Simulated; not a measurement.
Single-point calculation of In$_{24}$Sb$_{23}$O (part 1 of 2)

The run: single-point calculation of In$_{24}$Sb$_{23}$O (defect cell, 48 atoms in the cell). Method and program: DFT PBE, scalar-relativistic, plane waves, PAW, spin-polarised.

The structure derives from a Materials Project entry.

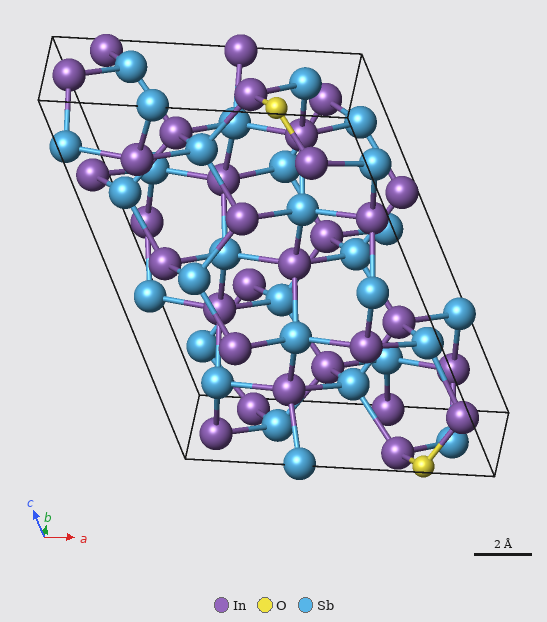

Fig. 1: The input geometry (ball-and-stick view of the cell of the calculation, seen at an oblique angle). An atom can appear more than once, as a periodic image.

**Input**
```yaml
crystal:
  lattice:
    - [0.0, 8.005246, 7.616298]
    - [0.0, -8.005246, 7.616298]
    - [13.875285, 0.0, -7.616298]
  atoms:
    - { symbol: In, position: [0.0804798804, 0.4194083804, 3.41798e-05] }
    - { symbol: In, position: [0.6118036495, 0.9444731711, -6.5811e-05] }
    - { symbol: In, position: [0.4041574018, 0.2518916307, 0.1681507428] }
    - { symbol: In, position: [0.9098020073, 0.7380388342, 0.1623765435] }
    - { symbol: In, position: [0.7401637089, 0.0812767016, 0.3345643177] }
    - { symbol: In, position: [0.2406360204, 0.5750213969, 0.3278741673] }
    - { symbol: In, position: [0.0727851774, 0.9127625713, 0.50122108] }
    - { symbol: In, position: [0.571552246, 0.4115755667, 0.4988724588] }
    - { symbol: In, position: [0.4056648926, 0.7467693391, 0.6654290244] }
    - { symbol: In, position: [0.9126926927, 0.2471260826, 0.6721113007] }
    - { symbol: In, position: [0.7474461702, 0.5756592856, 0.8376585924] }
    - { symbol: In, position: [0.2359598241, 0.0837037599, 0.8319044169] }
    - { symbol: In, position: [0.6742111829, 0.2789659553, -0.000106691] }
    - { symbol: In, position: [0.1822875968, 0.833580762, -7.26346e-05] }
    - { symbol: In, position: [0.9546330418, 0.1435006819, 0.1366656432] }
    - { symbol: In, position: [0.5077450467, 0.6614812468, 0.1625330924] }
    - { symbol: In, position: [0.316798005, 0.9851542706, 0.3256920497] }
    - { symbol: In, position: [0.8274110548, 0.4919083821, 0.3343027409] }
    - { symbol: In, position: [0.6596888815, 0.8278204288, 0.5053314196] }
    - { symbol: In, position: [0.1543151424, 0.322511627, 0.4946575108] }
    - { symbol: In, position: [0.9910461945, 0.6594456435, 0.6743179434] }
    - { symbol: In, position: [0.4930485374, 0.1574227953, 0.6655925073] }
    - { symbol: In, position: [0.345170812, 0.4989454555, 0.8374264307] }
    - { symbol: In, position: [0.8179340111, 1.0070003037, 0.8635484594] }
    - { symbol: O, position: [0.765689007, 0.0945877988, -0.0003123678] }
    - { symbol: Sb, position: [0.2719951059, 0.600682217, -1.99555e-05] }
    - { symbol: Sb, position: [0.087041979, 0.9283489083, 0.1532399243] }
    - { symbol: Sb, position: [0.6010434293, 0.4249587765, 0.1622079031] }
    - { symbol: Sb, position: [0.4335665457, 0.7608493911, 0.328951236] }
    - { symbol: Sb, position: [0.9245500316, 0.2585119661, 0.322370502] }
    - { symbol: Sb, position: [0.7636741546, 0.5978470801, 0.5019488833] }
    - { symbol: Sb, position: [0.2616430176, 0.0959405594, 0.4980134106] }
    - { symbol: Sb, position: [0.1045487942, 0.431869019, 0.671013278] }
    - { symbol: Sb, position: [0.6024083874, 0.9361174462, 0.6776835696] }
    - { symbol: Sb, position: [0.4386503527, 0.2626929525, 0.8376399884] }
    - { symbol: Sb, position: [0.9336573186, 0.7751287157, 0.8467502643] }
    - { symbol: Sb, position: [0.3684682026, 0.0266754379, 5.08619e-05] }
    - { symbol: Sb, position: [0.841113363, 0.4951094466, 2.73364e-05] }
    - { symbol: Sb, position: [0.6882973276, 0.8572526563, 0.1615800886] }
    - { symbol: Sb, position: [0.1651604966, 0.3384593636, 0.1603668651] }
    - { symbol: Sb, position: [0.0137597957, 0.6802226746, 0.3333556932] }
    - { symbol: Sb, position: [0.5069584265, 0.1769058783, 0.3314860842] }
    - { symbol: Sb, position: [0.3419334437, 0.5134620309, 0.4979166645] }
    - { symbol: Sb, position: [0.8440926117, 0.0155440682, 0.5020748018] }
    - { symbol: Sb, position: [0.6803289072, 0.3468003548, 0.6666778895] }
    - { symbol: Sb, position: [0.1754877845, 0.8452855725, 0.6685272799] }
    - { symbol: Sb, position: [0.0047743888, 0.1781836818, 0.8396854327] }
    - { symbol: Sb, position: [0.5267182669, 0.695645064, 0.8383355482] }
magnetization:
  spin_polarized: true
basis:
  ecutwfc: 420
  fft_grid_basis: typed
kpoints:
  mp_grid: { grid: [1, 1, 1] }
hamiltonian:
  xc: pbe
  pseudopotentials: { kind: paw }
scf:
  occupations: { method: gaussian, width: 0.05 }
  n_extra_bands: 18
output:
  forces: true
  stress: false
  eigenvalues: true
  bader: false
  write_density: false
  volumetric_format: npy
  populations: true
  band_densities:
    - { e_range: [-0.25, 0.25] }
    - { e_range: [-1.2, 0.0] }
    - { e_range: [0.0, 1.2] }
    - { e_range: [-0.24, 0.03] }
    - { e_range: [0.26, 0.32] }
    - { e_range: [-1.14, -0.76] }
    - { e_range: [0.8, 1.6] }
  dos:
    e_range: [-30, 8]
    de: 0.02
    method: { smearing: { sigma: 0.03, scheme: gaussian } }
    projected: { site_lists: { In: [In], O: [O], Sb: [Sb] } }
checkpoint:
  read: start.run
  write: ck
  compress: false
  write_wavefunctions: false
  write_every: 100000
```

Run on 8 threads of AMD EPYC (Zen 5), 32 GiB of memory available, shared host.

Launched with:
```bash
dft run input.yaml --threads 8 --pin off --max-ram 16384MiB --backend cpu --events-out ev --progress --plain --runs-dir out
```

**Log**
```
Warning: checkpoint.read: spin seed differs: saved e31832fcc502…, current 083a080d8c0e…; the loaded state replaces the seed-built initial guess (but the starting_ns of a DFT+U solve that opens without the state's occupation matrices), so the run may converge into the producing seed's basin, or, where the symmetry group that follows from this deck's starting moments and starting_ns does not hold the saved magnetisation, lose that magnetisation at its first build. Where atoms have moved since the state was saved, this difference can also decide whether moments are moved with them. A self-consistent run of this deck without the state starts from its starting moments and, under a DFT+U term, its starting_ns
scf.n_extra_bands = 18 over 332 filled bands (N_el = 663.0): the run solves 350 bands
Engine: dft, x86_64-unknown-linux-gnu
Pseudopotentials: kind: paw
Pseudopotential: In, paw, valence charge 13, recommended cutoff 420 eV (normal), In.paw
Pseudopotential: O, paw, valence charge 6, recommended cutoff 420 eV (normal), O.paw
Pseudopotential: Sb, paw, valence charge 15, recommended cutoff 420 eV (normal), Sb.paw
Functional definition: PBE
  parameter kappa = 0.804
  parameter beta = 0.06672455060314922
  exchange = pbe_x(kappa = kappa, mu = beta*pi^2/3)
  correlation = pbe_c(beta = beta)
Crystal: 48 atoms, lattice volume = 1691.962 Å³
Basis set: ecut = 420 eV, 33113 PW (Γ), exchange–correlation on 150×150×216 points (8 copies of the dense FFT grid, shifted against one another)
Bands: 350, of which v1, the nominal top of the filled ones, is band 332 counted from 1 (331 counted from 0)
Symmetry: 1 space group operations
Space group: P1 (ITA 1), of the structure as read, at distance tolerance 1.2e-4 Å
k-points: 1
Non-local potential: In, projectors of the file, l = 0: 2, l = 1: 2, l = 2: 2, l = 3: 2
Non-local potential: O, projectors of the file, l = 0: 2, l = 1: 2, l = 2: 1
Non-local potential: Sb, projectors of the file, l = 0: 2, l = 1: 2, l = 2: 2, l = 3: 2
PAW form: soft (Blöchl's): semilocal exchange-correlation on the pseudo side does not see the compensation charge
PAW one-centre angular grid: In, 590 points (default); XC on 64 Gauss nodes
PAW one-centre angular grid: O, 110 points (default); XC on 64 Gauss nodes
PAW one-centre angular grid: Sb, 590 points (default); XC on 64 Gauss nodes
Initial density: read from a saved state, or passed on in memory by an earlier SCF of this step, an earlier step, the calling program or the single point that the run made first
Stability of the state it starts from, as read at its close in the collinear treatment: not read negative (Ritz values of 1 − χ₀K, real part plus size of imaginary part, from 0.93 to 1.0, by its mixing steps under no symmetry); its run was given moments
Initial wavefunctions: pseudopotential atomic-orbital guess
Functional: x = pbe(κ = 0.804, μ = 0.2195149727645171), c = pbe(β = 0.06672455060314922)
iter 1 solved again at ethr=1.07e-7 eV; its pass at ethr=3.10e-3 eV (dr2=7.08e-4 eV) is discarded
SCF iter   1: F=—  HF=-284063.031362 eV  |F-HF|=—  |Δ(HF+E_count)|=         —  Δρ=4.57e-7 (↑4.51e-7 ↓4.57e-7)  dr2=1.90e-8  dr2_m=4.69e-11  M=0.000 μB ∫|m|=0.000 μB  β_m=0.30  ethr=1.07e-7  ⟨swp⟩=5.0  Hψ=5386  notcnv=0
eigensolver tolerance schedule: the retry pair's looser diagonalisation over-reported the residual by 37249.02 of it (diagonalisation noise at an unbounded share of the residual, at the tolerance the schedule requests for it); recorded, not acted on — ethr = c·dr2/N_el stays at c = 1.0e-1
preconditioner: auto → Resta (q_TF=auto, 2.334 Å⁻¹)  ε∞=3.7  [insulator: Δε(μ)=0.290 eV  Ē_g=11.513 eV  σ=0.050 eV  W_gap=0.51  n_scr=362 (ndim 8)  ℏωp=18.8 eV  f_vac=0.099  D(μ)=24.06/eV (n_scr^D=112)  ε∞_Penn≈3.7]
spin=Collinear: Resta preconditioning applied to the charge; magnetization (m = ρ↑ − ρ↓) channel mixes plain (no charge-response kernel on spin).
SCF iter   2: F=—  HF=-284063.032271 eV  |F-HF|=—  |Δ(HF+E_count)|=   9.09e-4  Δρ=1.82e-7 (↑1.82e-7 ↓1.75e-7)  dr2=4.87e-9  dr2_m=3.45e-11  M=0.000 μB ∫|m|=0.000 μB  β_m=0.33  ethr=2.87e-12  ⟨swp⟩=8.0  Hψ=3246  notcnv=0
SCF iter   3: F=-284063.032271 eV  HF=-284063.032271 eV  |F-HF|=4.42e-9  |Δ(HF+E_count)|=   2.68e-9  Δρ=1.42e-7 (↑1.42e-7 ↓1.37e-7)  dr2=2.67e-9  dr2_m=2.78e-11  M=0.000 μB ∫|m|=0.000 μB  ethr=1.00e-12  ⟨swp⟩=1.0  Hψ=1536  notcnv=0
SCF 1 converged in 3 iterations: F = -284063.032271 eV  dr2 = 2.67e-9
  greatest PAW one-centre occupation: 0.995 electrons in one spin orbital (limit 2), on the Sb atom at site 27 (counted from 0), in its partial waves of l = 2
NSCF: frozen V_eff on 1 k-points
SCF converged after 3 iterations
Magnetization: 0.0002 μB (331.5001 up, 331.4999 down)
Absolute magnetization: 0.0002 μB (∫|ρ↑−ρ↓|, with the PAW one-centre terms)
Spin contamination: 0.0000 ħ² per cell (⟨S²⟩ above its minimum at these occupations)
Per-site moments (μB) at R_I (Å): [(1.0559403008729162e-7, 1.1605227222094554), (1.206845834632022e-7, 0.9559404747167376), (6.157429643823031e-7, 1.1680184997380156), (5.538323272860301e-7, 1.1694297571752612), (3.750909473506667e-7, 1.1653182561225122), (9.485542985617796e-8, 1.1674982824215177), (6.209710507571888e-7, 1.164793500627192), (6.224671487482727e-7, 1.1649055522812855), (3.725869100879682e-7, 1.165183777099687), (1.0030287068438473e-7, 1.1674757270683382), (5.544332546317186e-7, 1.169347474050861), (6.208094421465787e-7, 1.1681300824997625), (2.848823848599259e-7, 0.9563416347609784), (2.374499556430808e-7, 1.1564553468994447), (3.817917113448257e-7, 0.9638069829800694), (1.2065585316425109e-7, 1.1732810383019807), (1.3346915750761899e-7, 1.178991632549031), (3.976835515683374e-7, 1.161276021571131), (-1.128958744215837e-7, 1.1682831113689975), (-1.1426788590159346e-7, 1.1680878955571292), (1.32908259167208e-7, 1.178989821164981), (3.9644599907679875e-7, 1.1614281307094196), (1.246569842174942e-7, 1.1732173117940956), (3.7097435595852457e-7, 0.959504480439581), (3.945546571118735e-6, 0.9559404747167376), (2.815006603094261e-6, 1.1564553468994447), (5.524485883268679e-6, 1.182008711329452), (4.000705943038129e-6, 1.1780264615437501), (1.306014665040683e-6, 1.178991632549031), (8.617851185687482e-7, 1.161276021571131), (3.5164885644381406e-6, 1.1682831113689975), (3.5249371655638118e-6, 1.1680878955571292), (1.2991528913141517e-6, 1.178989821164981), (8.719420345051992e-7, 1.1614281307094196), (4.011312456890726e-6, 1.1778594626483645), (5.521874760812085e-6, 1.1818698077569072), (6.326651937344896e-6, 1.1842262878434846), (6.3572544541633895e-6, 1.1605227222094554), (3.226167224594574e-6, 1.1694297571752612), (4.409905076540183e-6, 1.1680184997380156), (5.339914079232929e-6, 1.1674982824215177), (5.418067706376422e-6, 1.1653182561225122), (3.288537137087219e-6, 1.1649055522812855), (3.2783987768839094e-6, 1.164793500627192), (5.328583242877361e-6, 1.1674757270683382), (5.410773125386225e-6, 1.165183777099687), (4.406596876777708e-6, 1.1681300824997625), (3.2217483248632684e-6, 1.169347474050861)]
Free energy (F): -284063.032271 eV
Harris-Foulkes:  -284063.032271 eV  (|F-HF|=4.42e-9)
Internal energy: -284063.002194 eV  (E = F + TS)
E sigma→0 (E₀):  -284063.017233 eV
Entropy (-TS):   -0.030076 eV (-0.627 meV/atom)
Fermi energy:    6.721984 eV
--- Per-component energies (eV) ---
  E_band       = -6432.816715
  E_kinetic    = 10745.686545
  E_local      = -76789.683214  (includes V_loc(G=0)·N_el)
  E_nonlocal   = 17197.597804
  E_hartree    = 32902.028173
  E_xc         = -8409.678737
  E_vxc        = -4670.081373  (∫ρ·V_xc dr)
  E_paw        = -205124.389336  (= ΣΔE_a)
  E_vpaw       = -18720.397912  (= ΣTr[D̂ρ^β])
  E_aug_tail   = 0.002906  (compensation charges beyond the density's cutoff)
  E_ewald      = -54584.566335
  E_smearing   = -0.030076  (= −TS)
  E_closure    = -0.000000  (closes the sum)
  Σ components = -284063.032271   (vs F -284063.032271, Δ=0.00e0)
```

The run behind this (48 atoms in its input, 3 SCF iterations) took 12 s (wall time) on 8 threads of AMD EPYC 9R45 (Zen 5). The machine was shared with other jobs. The program was a development build.
